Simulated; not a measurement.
**Energy of BaS along an even scaling of the cell**

System: BaS (2 atoms in the cell).
Method: DFT, PBEsol, all-electron LAPW, Dirac equation with spin-orbit coupling; levels at fixed fractional wave vectors of a strained or displaced cell.

The 7 runs differ only in the geometry, by an even scaling of the cell at fixed fractional positions. The structure derives from an entry of the Crystallography Open Database.

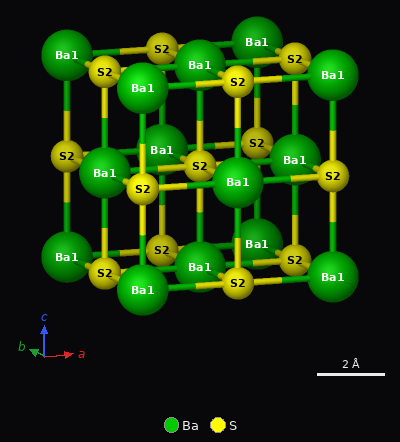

Figure 1. The structure of run 4 (ball-and-stick view of the cell 4 times as large as that of the calculation, set on its symmetry axes, seen slightly off an axis; atoms are numbered from 1 in the order of the input).

## Input of run 4
```yaml
crystal:
  lattice:
    - [3.09013169843, 3.09013169843, 0.0]
    - [-3.09013169843, 3.09013169843, 0.0]
    - [0.0, 3.09013169843, 3.09013169843]
  atoms:
    - { symbol: Ba, position: [0.0, 0.0, 0.0] }
    - { symbol: S, position: [0.5, 0.5, 0.0] }
kpoints:
  mp_grid: { grid: [6, 6, 6] }
scf:
  occupations: { method: fixed }
  convergence: { dr2_threshold: 1.0e-10 }
hamiltonian:
  xc: pbesol
  pseudopotentials: { kind: all_electron, lapw: { basis_error: 0.0005 } }
magnetization:
  noncollinear: true
  spin_orbit: true
output:
  forces: true
  stress: true
  eigenstates:
    kpoints:
      - [0.0, 0.0, 0.0]
      - [-0.5, 0.5, 0.0]
      - [-0.5, -0.5, -0.5]
      - [0.0, 0.0, -0.5]
      - [0.0, -0.5, -0.5]
      - [0.0, 0.5, 0.0]
      - [-0.5, 0.0, 0.0]
      - [-0.5, 0.0, -0.5]
  eigenvalues: true
```

Command:
```bash
dft run input.yaml --threads 1 --pin off --max-ram 3072MiB --backend cpu --events-out ev --progress --plain --runs-dir out
```

Run 5 differs from it as follows:
```diff
-    - [3.09013169843, 3.09013169843, 0.0]
-    - [-3.09013169843, 3.09013169843, 0.0]
-    - [0.0, 3.09013169843, 3.09013169843]
+    - [3.12474069593, 3.12474069593, 0.0]
+    - [-3.12474069593, 3.12474069593, 0.0]
+    - [0.0, 3.12474069593, 3.12474069593]
```

## Results, with one run withheld

```tsv
run	volume per atom (Å³)	free energy per atom, from the lowest run given (meV)	pressure (GPa)	gap on the mesh (eV)
1	25.876	226.95	14.97	1.30
2	27.242	121.47	9.98	1.53
3	28.267	67.56	6.96	1.68
4	29.507	25.70	3.97	1.83
5	30.510	?	?	?
6	31.743	0.00	−0.03	1.99
7	33.319	10.62	−2.04	2.07
```

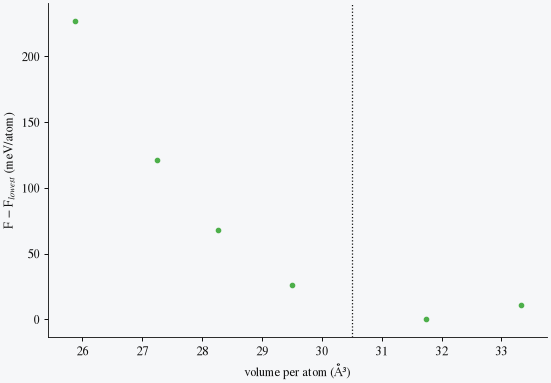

Figure 2. Free energy per atom of the runs given; the dotted line marks run 5.

What should run 5 give?

A cubic polynomial in V^(−2/3) (the Birch–Murnaghan form), fitted to the 6 runs given, misses them by at most 0.02 meV per atom. With x = V^(−2/3) − 0.10560 Å⁻², it reads F = 35.701 + 12362 x + 1.0831e+06 x² + 2.3417e+06 x³ (meV per atom). At run 5 it gives 7.25 meV per atom, and the run itself gives 7.26. The slope of the fit gives a pressure −dF/dV of 1.99 GPa there, and the run prints 1.98 GPa. The fit has its minimum at 31.726 Å³ per atom, where V d²F/dV² gives 46.6 GPa: the bulk modulus at this level, since symmetry fixes the shape and the positions. The gap on the mesh goes, without turning, from 1.30 eV in run 1 to 2.07 eV in run 7; run 5 has 1.92 eV. These are gaps of this functional on this mesh, which can miss the band edges; they aren't the measured gap.

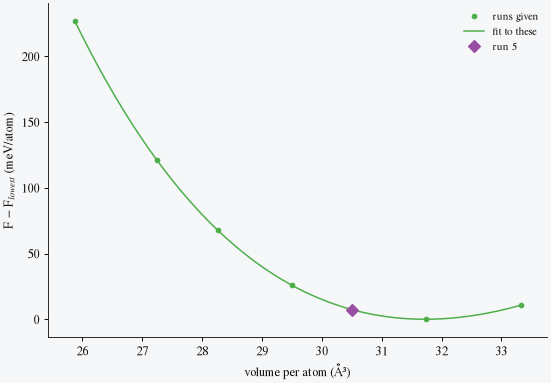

Figure 3. The fit and the withheld run.

## Output, shortened to warnings, some set-up lines, iterations and results (run 5)
```
Basis set: ecut = 154.82087685254083 eV, 283 PW (Γ), exchange–correlation at level 2
Symmetry: 48 space group operations + 48 with time reversal
k-points: 16 of 216
Initial density: superposition of atomic densities (chi_scale 0.1, normalization cell, long waves kept (reshape's long-wave potential 0.00 eV rms))
[...]
SCF iter   1: F=—  HF=-232238.211199 eV  |F-HF|=—  |Δ(HF+E_count)|=         —  Δρ=2.73e-2  dr2=1.04e0  dr2_m=0.00e0 (ungated)  ethr=2.49e-3  |M|=0.00e0 ∫|m|=0.00e0 μB  …
SCF iter   2: F=—  HF=-232237.832607 eV  |F-HF|=—  |Δ(HF+E_count)|=   3.79e-1  Δρ=1.17e-2  dr2=1.78e-1  dr2_m=0.00e0 (ungated)  ethr=2.48e-3  |M|=0.00e0 ∫|m|=0.00e0 μB  …
SCF iter   3: F=—  HF=-232237.816068 eV  |F-HF|=—  |Δ(HF+E_count)|=   1.65e-2  Δρ=4.76e-3  dr2=2.64e-2  dr2_m=0.00e0 (ungated)  ethr=4.25e-4  |M|=0.00e0 ∫|m|=0.00e0 μB  …
SCF iter   4: F=—  HF=-232237.821910 eV  |F-HF|=—  |Δ(HF+E_count)|=         —  Δρ=5.02e-4  dr2=3.21e-4  dr2_m=0.00e0 (ungated)  ethr=7.63e-7  |M|=0.00e0 ∫|m|=0.00e0 μB  …
SCF iter   5: F=—  HF=-232237.822041 eV  |F-HF|=—  |Δ(HF+E_count)|=   1.31e-4  Δρ=6.26e-5  dr2=2.16e-6  dr2_m=0.00e0 (ungated)  ethr=7.63e-7  |M|=0.00e0 ∫|m|=0.00e0 μB  …
SCF iter   6: F=—  HF=-232237.822045 eV  |F-HF|=—  |Δ(HF+E_count)|=   4.40e-6  Δρ=1.44e-5  dr2=1.27e-7  dr2_m=0.00e0 (ungated)  ethr=5.14e-9  |M|=0.00e0 ∫|m|=0.00e0 μB  …
SCF iter   7: F=—  HF=-232237.822046 eV  |F-HF|=—  |Δ(HF+E_count)|=   1.63e-7  Δρ=2.13e-6  dr2=5.94e-9  dr2_m=0.00e0 (ungated)  ethr=3.03e-10  |M|=0.00e0 ∫|m|=0.00e0 μB  …
SCF iter   8: F=—  HF=-232237.822046 eV  |F-HF|=—  |Δ(HF+E_count)|=  5.24e-10  Δρ=3.36e-7  dr2=1.12e-10  dr2_m=0.00e0 (ungated)  ethr=1.41e-11  |M|=0.00e0 ∫|m|=0.00e0 μB  …
SCF iter   9: F=-232237.822046 eV  HF=-232237.822046 eV  |F-HF|=1.46e-10  |Δ(HF+E_count)|=  2.91e-11  Δρ=3.54e-8  dr2=6.30e-13  dr2_m=0.00e0 (ungated)  ethr=9.15e-12 …
SCF 1 converged in 9 iterations: F = -232237.822046 eV  dr2 = 6.30e-13
NSCF: frozen V_eff on 8 k-points
SCF converged after 9 iterations
Magnetization: |M| = 0.0000 μB,  M = (+0.0000, +0.0000, +0.0000) μB
Absolute magnetization: 0.0000 μB (∫|m|)
  site 0: m = (+0.0000, +0.0000, +0.0000) μB, |m| = 0.0000 μB  (R = 1.65 Å)
  site 1: m = (+0.0000, +0.0000, +0.0000) μB, |m| = 0.0000 μB  (R = 1.48 Å)
Free energy (F): -232237.822046 eV
Harris-Foulkes:  -232237.822046 eV  (|F-HF|=1.46e-10)
Internal energy: -232237.822046 eV  (E = F + TS)
E sigma→0 (E₀):  -232237.822046 eV
Fermi energy:    8.545981 eV
--- Per-component energies (eV) ---
  E_band       = -3396.322118
  E_kinetic    = 247191.223932
  E_xc         = -5992.665904
  E_electrostatic = -473436.380073  (all electrons and nuclei)
  E_smearing   = -0.000000  (= −TS)
  E_closure    = 0.000000  (closes the sum)
  E_atoms      = -232227.059170  (free atoms, spherical and without spin; not in F)
  Σ components = -232237.822046   (vs F -232237.822046, Δ=0.00e0)
  Basis errors (estimates in eV, not in F): energy 2.4e-4 per atom: plane waves 2.2e-4 (1.2e-4 summed), levels above the bands 0.0e0, relativity 1.5e-8, radial functions 2.0e-5, core shells 7.2e-12; eigenvalues (radial functions only) 1.4e-6; not estimated: angular momenta, meshes, grids; target …
--- Forces (eV/Å), atoms counted from 1 ---
  atom   1  Ba     0.00000000     0.00000000     0.00000000
  atom   2  S     -0.00000000     0.00000000     0.00000000
  max |Σ_I F_I| component: 1.40e-25 eV/Å
--- Stress (GPa, compression-positive) ---
        1.984305       0.000000      -0.000000
        0.000000       1.984305      -0.000000
       -0.000000      -0.000000       1.984305
  P = ⅓ Tr σ = 1.9843 GPa (19.843 kbar)
```

Cost: 7 timed runs behind this (inputs of 2 atoms) took 17 to 28 s of wall time each (median 17 s), on one thread of Intel Xeon 6975P-C (Granite Rapids) or Intel Xeon Platinum 8488C (Sapphire Rapids). The hosts were shared, and the program was a development build.
